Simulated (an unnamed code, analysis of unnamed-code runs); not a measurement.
## CaO (Fm-3m): V_O (F centre), q = +1

How does the lattice of CaO (Fm-3m) respond to V_O (F centre) at charge +1, and which states lie at the filling edge? The model is a cell of 64 host atoms with 1 O taken out.

Main program and level: unnamed code; plane-wave PAW DFT, PBE; relaxation and single points of a defect supercell at fixed charge in a uniform background.

**1. The starting structure**

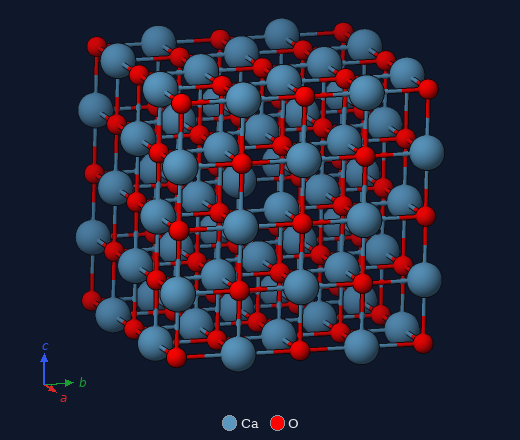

The cell as given, slightly off an axis (calcium blue, oxygen red). Some periodic images of atoms are drawn too.

The cell holds 63 atoms: 32 Ca and 31 O. Cell: a = 9.661 Å, b = 9.661 Å, c = 9.661 Å, α = 90.0°, β = 90.0°, γ = 90.0°. It derives from CaO (space group Fm-3m). Nearest the centre at fractional (0.250, 0.500, 0.500): Ca28 at 2.42 Å, Ca27 at 2.42 Å, Ca25 at 2.42 Å, Ca19 at 2.42 Å, Ca12 at 2.42 Å, Ca56 at 2.42 Å, O31 at 3.42 Å, O24 at 3.42 Å. The cell carries charge +1.

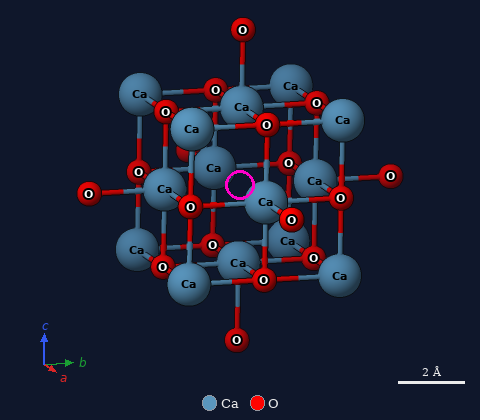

The atoms within 5 Å of the centre. A ring marks the centre wherever it is empty.

As a file:

```xyz
63
Lattice="9.6614 0.0000 0.0000 0.0000 9.6614 0.0000 0.0000 0.0000 9.6614" Properties=species:S:1:pos:R:3 pbc="T T T"
Ca    0.0000    0.0000    0.0000
Ca    0.0000    2.4153    2.4153
Ca    2.4153    0.0000    2.4153
Ca    2.4153    2.4153    0.0000
O     0.0000    0.0000    2.4153
O     0.0000    2.4153    0.0000
O     2.4153    0.0000    0.0000
O     2.4153    2.4153    2.4153
Ca    0.0000    0.0000    4.8307
Ca    0.0000    2.4153    7.2460
Ca    2.4153    0.0000    7.2460
Ca    2.4153    2.4153    4.8307
O     0.0000    0.0000    7.2460
O     0.0000    2.4153    4.8307
O     2.4153    0.0000    4.8307
O     2.4153    2.4153    7.2460
Ca    0.0000    4.8307    0.0000
Ca    0.0000    7.2460    2.4153
Ca    2.4153    4.8307    2.4153
Ca    2.4153    7.2460    0.0000
O     0.0000    4.8307    2.4153
O     0.0000    7.2460    0.0000
O     2.4153    4.8307    0.0000
O     2.4153    7.2460    2.4153
Ca    0.0000    4.8307    4.8307
Ca    0.0000    7.2460    7.2460
Ca    2.4153    4.8307    7.2460
Ca    2.4153    7.2460    4.8307
O     0.0000    4.8307    7.2460
O     0.0000    7.2460    4.8307
O     2.4153    7.2460    7.2460
Ca    4.8307    0.0000    0.0000
Ca    4.8307    2.4153    2.4153
Ca    7.2460    0.0000    2.4153
Ca    7.2460    2.4153    0.0000
O     4.8307    0.0000    2.4153
O     4.8307    2.4153    0.0000
O     7.2460    0.0000    0.0000
O     7.2460    2.4153    2.4153
Ca    4.8307    0.0000    4.8307
Ca    4.8307    2.4153    7.2460
Ca    7.2460    0.0000    7.2460
Ca    7.2460    2.4153    4.8307
O     4.8307    0.0000    7.2460
O     4.8307    2.4153    4.8307
O     7.2460    0.0000    4.8307
O     7.2460    2.4153    7.2460
Ca    4.8307    4.8307    0.0000
Ca    4.8307    7.2460    2.4153
Ca    7.2460    4.8307    2.4153
Ca    7.2460    7.2460    0.0000
O     4.8307    4.8307    2.4153
O     4.8307    7.2460    0.0000
O     7.2460    4.8307    0.0000
O     7.2460    7.2460    2.4153
Ca    4.8307    4.8307    4.8307
Ca    4.8307    7.2460    7.2460
Ca    7.2460    4.8307    7.2460
Ca    7.2460    7.2460    4.8307
O     4.8307    4.8307    7.2460
O     4.8307    7.2460    4.8307
O     7.2460    4.8307    4.8307
O     7.2460    7.2460    7.2460
```

Known beforehand: the electronic dielectric constant, 3.79, and the static one, 16.73, from a response run on this crystal (DFPT, PBE) at that run's own cell.

The cell's shortest repeat is 9.7 Å.

The run is spin-polarised, with the moment locked to 1 μB.

**2. Geometry, PBE**

Random displacements of about 0.05 Å break the site symmetry at the start, so that the relaxation can reach a distorted minimum if there is one. Forces are taken at the zone centre alone. The cell holds 1 electron fewer than the neutral one, with a uniform background that keeps it neutral on the whole. The electron count is odd, so at least one spin is unpaired; this run locks the moment at 1 μB.

The input, qp1_M1.relax_smeared/input.yaml:

```yaml
crystal:
  lattice:
    - [4.83068807, 0.0, 0.0]
    - [0.0, 4.83068807, 0.0]
    - [0.0, 0.0, 4.83068807]
  atoms:
    - { symbol: Ca, position: [0.0, 0.0, 0.0] }
    - { symbol: Ca, position: [0.0, 0.5, 0.5] }
    - { symbol: Ca, position: [0.5, 0.0, 0.5] }
    - { symbol: Ca, position: [0.5, 0.5, 0.0] }
    - { symbol: O, position: [0.0, 0.0, 0.5] }
    - { symbol: O, position: [0.0, 0.5, 0.0] }
    - { symbol: O, position: [0.5, 0.0, 0.0] }
    - { symbol: O, position: [0.5, 0.5, 0.5] }
  supercell: [2, 2, 2]
  defects: [{ vacancy: 30 }]
total_charge: 1
basis:
  ecutwfc: 420
  xc_grid: 2
hamiltonian:
  xc: pbe
kpoints:
  mp_grid: { grid: [1, 1, 1] }
magnetization:
  spin_polarized: true
  initial_magnetization: 1
  spin_locking: { lock_magnetization: hard }
scf:
  occupations: { method: fermi_dirac, width: 0.01 }
  max_iter: 60
output:
  forces: true
  charged_corrections: { epsilon: 3.79, static_epsilon: 16.73 }
relax:
  f_tol: 0.01
  max_steps: 80
  random_displacement: { amplitude: 0.05, seed: 7 }
checkpoint:
  write: "../qp1_M1.relax_smeared.run"
  compress: false
  write_wavefunctions: true
  write_every: 100000
```

On the command line:

```bash
> dft run input.yaml --threads 8 --pin off --max-ram 14131MiB --backend cpu --events-out ev --progress --plain --runs-dir out
```

Numbers of over 12 decimals in the logs are rounded to 6 here.

The program printed:

```text
[... repeated set-up lines and file paths are left out, and long positions are rounded to six places ...]
Engine: dft, aarch64-unknown-linux-gnu
Pseudopotentials: kind: paw
Pseudopotential: Ca, paw, valence charge 10, recommended cutoff 420 eV (normal), Ca.paw
Pseudopotential: O, paw, valence charge 6, recommended cutoff 420 eV (normal), O.paw
Functional definition: PBE
  parameter kappa = 0.804
  parameter beta = 0.066725
  exchange = pbe_x(kappa = kappa, mu = beta*pi^2/3)
  correlation = pbe_c(beta = beta)
Crystal: 63 atoms, lattice volume = 901.814 Å³
Basis set: ecut = 420 eV, 17557 PW (Γ), exchange–correlation on 144×144×144 points (8 copies of the dense FFT grid, shifted against one another)
Bands: 316, of which v1, the nominal top of the filled ones, is band 253 counted from 1 (252 counted from 0)
Symmetry: 1 space group operations
k-points: 1
Non-local potential: Ca, projectors of the file, l = 0: 3, l = 1: 2, l = 2: 2
Non-local potential: O, projectors of the file, l = 0: 2, l = 1: 2, l = 2: 1
PAW form: soft (Blöchl's): semilocal exchange-correlation on the pseudo side does not see the compensation charge
PAW one-centre angular grid: Ca, 110 points (default); XC on 64 Gauss nodes
PAW one-centre angular grid: O, 110 points (default); XC on 64 Gauss nodes
Initial density: superposition of atomic densities (chi_scale 0.1, normalization cell, long waves kept (reshape's long-wave potential 0.38 eV rms))
Starting moments: Σ|m| = 1 μB on 63 of 63 sites
Initial wavefunctions: pseudopotential atomic-orbital guess
Functional: x = pbe(κ = 0.804, μ = 0.219515), c = pbe(β = 0.066725)
SCF iter   1: F=—  HF=-75862.626321 eV  |F-HF|=—  |Δ(HF+E_count)|=         —  Δρ=5.15e-2 (↑4.94e-2 ↓5.15e-2)  dr2=9.51e1  dr2_m=2.58e-2  M=1.000 μB ∫|m|=1.031 μB  β_m=0.30  ethr=3.10e-3  ⟨swp⟩=7.0  Hψ=2640  notcnv=0  defer=98
preconditioner: auto → Resta (q_TF=auto, 2.477 Å⁻¹)  ε∞=3.5  [insulator: Δε(μ)=1.704 eV  Ē_g=16.575 eV  σ=0.010 eV  W_gap=0.51  n_scr=250 (ndim 8)  ℏωp=26.0 eV  f_vac=0.000  D(μ)=61.95/eV (n_scr^D=690)  ε∞_Penn≈3.5]
spin=Collinear: Resta preconditioning applied to the charge; magnetization (m = ρ↑ − ρ↓) channel mixes plain (no charge-response kernel on spin).
SCF iter   2: F=—  HF=-75844.661809 eV  |F-HF|=—  |Δ(HF+E_count)|=    1.80e1  Δρ=1.91e-2 (↑1.83e-2 ↓1.91e-2)  dr2=1.42e1  dr2_m=6.58e-2  M=1.000 μB ∫|m|=1.096 μB  β_m=0.35  ethr=3.10e-3  ⟨swp⟩=4.0  Hψ=1256  notcnv=0  defer=110
SCF iter   3: F=—  HF=-75842.374839 eV  |F-HF|=—  |Δ(HF+E_count)|=    2.29e0  Δρ=1.17e-2 (↑1.12e-2 ↓1.17e-2)  dr2=5.47e0  dr2_m=2.74e-2  M=1.000 μB ∫|m|=1.077 μB  β_m=0.59  ethr=2.81e-3  ⟨swp⟩=2.5  Hψ=739  notcnv=0  defer=118
SCF iter   4: F=—  HF=-75842.242762 eV  |F-HF|=—  |Δ(HF+E_count)|=   1.32e-1  Δρ=3.70e-3 (↑3.64e-3 ↓3.70e-3)  dr2=4.00e-1  dr2_m=6.73e-4  M=1.000 μB ∫|m|=1.050 μB  β_m=0.67  ethr=1.08e-3  ⟨swp⟩=3.0  Hψ=1031  notcnv=0  defer=118
SCF iter   5: F=—  HF=-75842.381038 eV  |F-HF|=—  |Δ(HF+E_count)|=   1.38e-1  Δρ=2.24e-3 (↑2.23e-3 ↓2.24e-3)  dr2=1.64e-1  dr2_m=8.17e-5  M=1.000 μB ∫|m|=1.045 μB  β_m=0.61  ethr=7.91e-5  ⟨swp⟩=3.0  Hψ=881  notcnv=0  defer=117
SCF iter   6: F=—  HF=-75842.386252 eV  |F-HF|=—  |Δ(HF+E_count)|=   5.21e-3  Δρ=3.93e-4 (↑3.57e-4 ↓3.93e-4)  dr2=5.57e-3  dr2_m=1.66e-5  M=1.000 μB ∫|m|=1.040 μB  β_m=0.79  ethr=3.24e-5  ⟨swp⟩=3.0  Hψ=885  notcnv=0  defer=117
SCF iter   7: F=—  HF=-75842.391691 eV  |F-HF|=—  |Δ(HF+E_count)|=   5.44e-3  Δρ=1.46e-4 (↑1.46e-4 ↓1.43e-4)  dr2=6.07e-4  dr2_m=2.94e-6  M=1.000 μB ∫|m|=1.039 μB  β_m=0.79  ethr=1.10e-6  ⟨swp⟩=2.0  Hψ=1030  notcnv=0  defer=117
SCF iter   8: F=—  HF=-75842.393860 eV  |F-HF|=—  |Δ(HF+E_count)|=   2.17e-3  Δρ=8.72e-5 (↑8.72e-5 ↓8.57e-5)  dr2=2.22e-4  dr2_m=2.69e-7  M=1.000 μB ∫|m|=1.039 μB  β_m=0.66  ethr=1.20e-7  ⟨swp⟩=2.0  Hψ=916  notcnv=0  defer=117
SCF iter   9: F=—  HF=-75842.393831 eV  |F-HF|=—  |Δ(HF+E_count)|=   2.89e-5  Δρ=1.74e-5 (↑1.52e-5 ↓1.74e-5)  dr2=7.96e-6  dr2_m=6.20e-8  M=1.000 μB ∫|m|=1.039 μB  β_m=0.69  ethr=4.40e-8  ⟨swp⟩=2.0  Hψ=758  notcnv=0  defer=117
SCF iter  10: F=-75842.393832 eV  HF=-75842.393833 eV  |F-HF|=5.12e-8  |Δ(HF+E_count)|=   1.78e-6  Δρ=6.43e-6 (↑6.43e-6 ↓5.92e-6)  dr2=1.34e-6  dr2_m=1.14e-8  M=1.000 μB ∫|m|=1.040 μB  ethr=4.95e-10  ⟨swp⟩=3.5  Hψ=1649  notcnv=0
SCF 1 converged in 10 iterations: F = -75842.393832 eV  dr2 = 1.34e-6
  greatest PAW one-centre occupation: 0.995 electrons in one spin orbital (limit 2), on the Ca atom at site 27 (counted from 0), in its partial waves of l = 0
relax step   1: F+E_penalty+E_count = -75842.39383249 eV  Δ(F+E_penalty+E_count) = +0.000e0 eV  max|allowed force component| = 1.812e0 eV/Å  Δτ_max = 0.0000 Å  (10 SCF iters, dr2 threshold 2.50e-6 eV, accepted)
[... the SCF cycles and remarks between the steps are left out from here to the last step ...]
relax step   2: F+E_penalty+E_count = -75843.31355159 eV  Δ(F+E_penalty+E_count) = -9.197e-1 eV  max|allowed force component| = 9.277e-1 eV/Å  Δτ_max = 0.1949 Å  (7 SCF iters, dr2 threshold 1.00e-4 eV, accepted)
relax step   3: F+E_penalty+E_count = -75843.59704961 eV  Δ(F+E_penalty+E_count) = -2.835e-1 eV  max|allowed force component| = 4.918e-2 eV/Å  Δτ_max = 0.0765 Å  (6 SCF iters, dr2 threshold 5.38e-5 eV, accepted)
relax step   4: F+E_penalty+E_count = -75843.59841795 eV  Δ(F+E_penalty+E_count) = -1.368e-3 eV  max|allowed force component| = 1.922e-3 eV/Å  Δτ_max = 0.0044 Å  (6 SCF iters, dr2 threshold 1.51e-7 eV, accepted)
iter 1 solved again at ethr=1.76e-11 eV; its pass at ethr=3.10e-3 eV (dr2=8.89e-8 eV) is discarded
SCF iter   1: F=—  HF=-75843.598418 eV  |F-HF|=—  |Δ(HF+E_count)|=         —  Δρ=1.79e-6 (↑1.79e-6 ↓1.79e-6)  dr2=9.11e-8  dr2_m=8.53e-11  M=1.000 μB ∫|m|=1.031 μB  β_m=0.30  ethr=1.76e-11  ⟨swp⟩=1.0  Hψ=1752  notcnv=0  defer=115
SCF iter   2: F=-75843.598418 eV  HF=-75843.598418 eV  |F-HF|=9.50e-9  |Δ(HF+E_count)|=   8.18e-9  Δρ=7.21e-7 (↑7.04e-7 ↓7.21e-7)  dr2=1.29e-8  dr2_m=5.26e-11  M=1.000 μB ∫|m|=1.031 μB  ethr=1.76e-11  ⟨swp⟩=3.0  Hψ=1267  notcnv=0
SCF 5 converged in 2 iterations: F = -75843.598418 eV  dr2 = 1.29e-8
relax step   5: F+E_penalty+E_count = -75843.59841800 eV  Δ(F+E_penalty+E_count) = -4.984e-8 eV  max|allowed force component| = 1.915e-3 eV/Å  Δτ_max = 0.0000 Å  (2 SCF iters, accepted)
NSCF: frozen V_eff on 1 k-points
the band table was solved once a step of the walk had ended and its energy, with any forces and stress, was formed, with the checks that follow a solve (2651 applications of the Hamiltonian). They found nothing against the state; [...]
SCF converged after 2 iterations
Magnetization: 1.0000 μB (253.0000 up, 252.0000 down)
Absolute magnetization: 1.0339 μB (∫|ρ↑−ρ↓|, with the PAW one-centre terms)
Spin contamination: 0.0014 ħ² per cell (⟨S²⟩ above its minimum at these occupations)
Per-site moments (μB) at R_I (Å): [(2.9797329174877104e-5, 0.991356), (-9.229666139439673e-6, 0.995151), (0.000513267, 0.984774), [... 60 left out ...]
Free energy (F): -75843.598418 eV
Harris-Foulkes:  -75843.598418 eV  (|F-HF|=9.50e-9)
Internal energy: -75843.598418 eV  (E = F + TS)
E sigma→0 (E₀):  -75843.598418 eV
Fermi energy:    9.717089 (↑ 10.083144, ↓ 8.947373) eV
--- Per-component energies (eV) ---
  E_band       = -3364.064292
  E_kinetic    = 14400.890052
  E_local      = -29164.825402  (includes V_loc(G=0)·N_el)
  E_nonlocal   = 3516.840537
  E_hartree    = 9761.521052
  E_xc         = -6738.553282
  E_vxc        = -8475.796065  (∫ρ·V_xc dr)
  E_paw        = -32362.332479  (= ΣΔE_a)
  E_vpaw       = -3164.286695  (= ΣTr[D̂ρ^β])
  E_aug_tail   = 0.074224  (compensation charges beyond the density's cutoff)
  E_ewald      = -35257.213119
  E_smearing   = -0.000000  (= −TS)
  E_closure    = 0.000000  (closes the sum)
  E_deformation_potential = 18.781919  (in the stress; not in F)
  Σ components = -75843.598418   (vs F -75843.598418, Δ=0.00e0)
--- Forces (eV/Å), atoms counted from 1 ---
  atom   1  Ca     0.00023847     0.00076365     0.00000882
  atom   2  Ca    -0.00031697     0.00057268     0.00023460
  [... 9 atoms left out ...]
  atom  12  Ca    -0.00035303    -0.00160438     0.00008397
  [... 6 atoms left out ...]
  atom  19  Ca    -0.00056230     0.00026540    -0.00152122
  [... 1 atom left out ...]
  atom  21  O      0.00006797    -0.00071303     0.00000509
  [... 2 atoms left out ...]
  atom  24  O      0.00032493    -0.00011375    -0.00018593
  atom  25  Ca    -0.00173586     0.00010589    -0.00012821
  [... 1 atom left out ...]
  atom  27  Ca     0.00056912     0.00056550     0.00176498
  atom  28  Ca    -0.00038398     0.00191269    -0.00013356
  [... 2 atoms left out ...]
  atom  31  O      0.00043954    -0.00020841     0.00017705
  [... 24 atoms left out ...]
  atom  56  Ca     0.00180050     0.00015360     0.00060888
  [... 3 atoms left out ...]
  atom  60  O      0.00007772    -0.00062827    -0.00020280
  [... 3 atoms left out ...]
  max |Σ_I F_I| component: 1.49e-4 eV/Å
--- Charged-cell corrections in eV (Makov–Payne, q = +1.000 e, ε = 16.730) ---
  F (periodic)     = -75843.598418  (uncorrected; the corrections below are reported, never added to it)
  E_corr1          = +0.126384  (monopole, q²α_M/2εL)
  F Makov-Payne    = -75843.472034  (F + E_corr1; no measured alignment; for a localised charge, not one spread in a band: unchecked)
  no potential alignment in this run, which stands beside a crystal: run the host's input off dft write-host-input, and read the two finished runs by dft place-levels (neither reads a slab, a wire or a sheet, whose cell leaves a vacuum)
--- Band table (eV) ---
  k-point 0 ↑: bands = ["-30.3177", "-30.2856", "-30.2855", "-30.2855", [... 308 left out ...] "15.1298", "15.1298", "15.1664", "15.1664"]
  k-point 0 ↓: bands = ["-30.2956", "-30.2620", "-30.2620", "-30.2588", [... 308 left out ...] "15.1404", "15.1405", "15.1700", "15.1701"]
--- Relaxed structure (5 steps of the walk, 5 accepted, 0 SCFs on fresh bases) ---
  F+E_penalty+E_count = -75843.59841800 eV   max|allowed force component| = 1.915e-3 eV/Å
  atoms:
    - { symbol: Ca, position: [-0.000819, -0.000652, -0.000137] }
    - { symbol: Ca, position: [0.000740, 0.249639, 0.250153] }
    [... 9 atoms left out ...]
    - { symbol: Ca, position: [0.250447, 0.236427, 0.499867] }
    [... 6 atoms left out ...]
    - { symbol: Ca, position: [0.250451, 0.499356, 0.236935] }
    [... 1 atom left out ...]
    - { symbol: O, position: [0.002441, 0.499377, 0.251872] }
    [... 2 atoms left out ...]
    - { symbol: O, position: [0.250433, 0.747366, 0.251877] }
    - { symbol: Ca, position: [-0.012484, 0.499355, 0.499868] }
    [... 1 atom left out ...]
    - { symbol: Ca, position: [0.250436, 0.499354, 0.762800] }
    - { symbol: Ca, position: [0.250448, 0.762284, 0.499872] }
    [... 2 atoms left out ...]
    - { symbol: O, position: [0.250426, 0.747369, 0.747868] }
    [... 24 atoms left out ...]
    - { symbol: Ca, position: [0.513379, 0.499356, 0.499863] }
    [... 3 atoms left out ...]
    - { symbol: O, position: [0.498434, 0.499379, 0.747876] }
    [... 3 atoms left out ...]
```

Wall time 36 s (8 threads of Arm Neoverse V1, shared host); peak memory 1.9 GiB.

The steps of the relaxation:

```tsv
step	energy less that of the first step (eV)	largest force component (eV/Å)
1	0.0000	1.8116
2	-0.9197	0.9277
3	-1.2032	0.0492
4	-1.2046	0.0019
5	-1.2046	0.0019
```

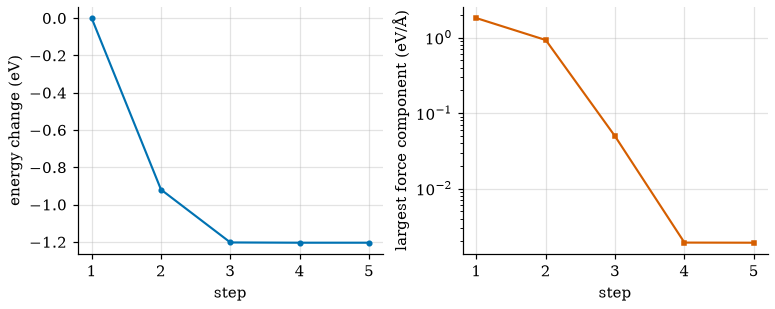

Energy and largest force along the relaxation.

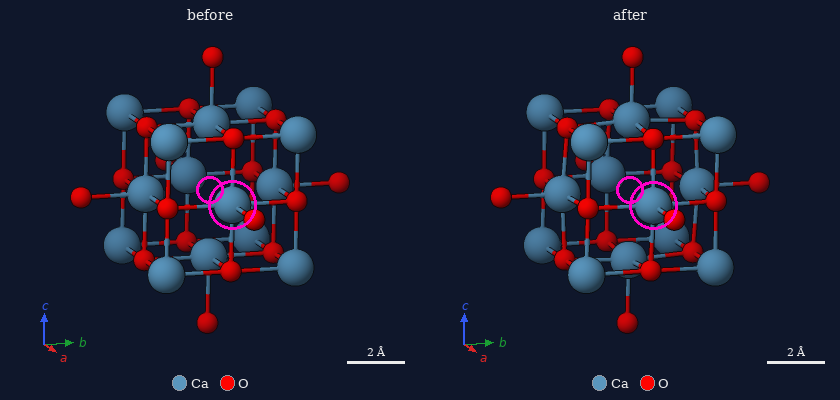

Before and after: the atoms that start within 5 Å of the centre. Ca56, which moves most, is ringed if it is among them. A ring with no atom in it marks the empty centre.

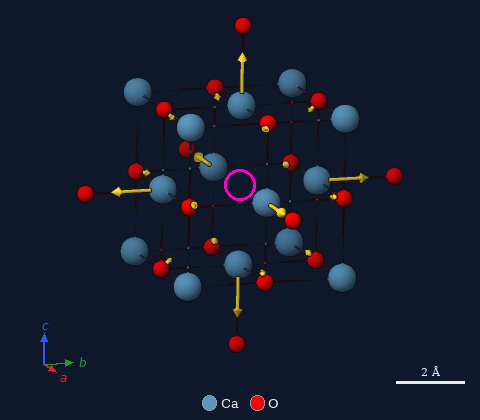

Displacements in the relaxation from the typed sites near the centre, exaggerated, the mean shift taken out; the longest in the cell stands for 0.13 Å. A ring marks the centre wherever it is empty.

The atoms that moved most (Å, from the sites as typed, ahead of the random displacement, the mean shift of all atoms taken out):

```tsv
atom	dx	dy	dz	length
Ca56	0.125	0.000	0.000	0.125
Ca19	0.000	0.000	-0.125	0.125
Ca12	0.000	-0.125	0.000	0.125
Ca27	0.000	0.000	0.125	0.125
Ca25	-0.125	0.000	0.000	0.125
Ca28	0.000	0.125	0.000	0.125
Ca48	0.028	0.000	0.000	0.028
Ca43	0.000	-0.028	0.000	0.028
```

The largest force component ends at 0.0019 eV/Å, within the tolerance of 0.01 eV/Å. The energy fell by 1.20 eV, counted from the randomly displaced start.

Neighbours of the ideal centre at the end:

```tsv
atom	distance (Å)
Ca28	2.534
Ca25	2.536
Ca27	2.539
Ca19	2.542
Ca56	2.545
Ca12	2.546
O30	3.381
O31	3.383
O29	3.385
O24	3.385
O21	3.386
O61	3.387
O14	3.390
O60	3.391
O16	3.392
O52	3.392
```

[end of part 1 of 2]

[Logs are printed without paths, hosts, clocks, repeated set-up lines and the standing remarks that a program may print on its own settings, such as how far it seeks lower states.]

[Hosts, paths, dates, database ids (printed as entryN), source tags and the programs' standing remarks are cut or masked in the printed files.]

[A defect's name tells the site on which it was built; relaxed atoms can leave that site.]

[For some hosts the program warned that the k-mesh of the response run may be too coarse for force constants and the static dielectric constant; such warnings are not shown here.]
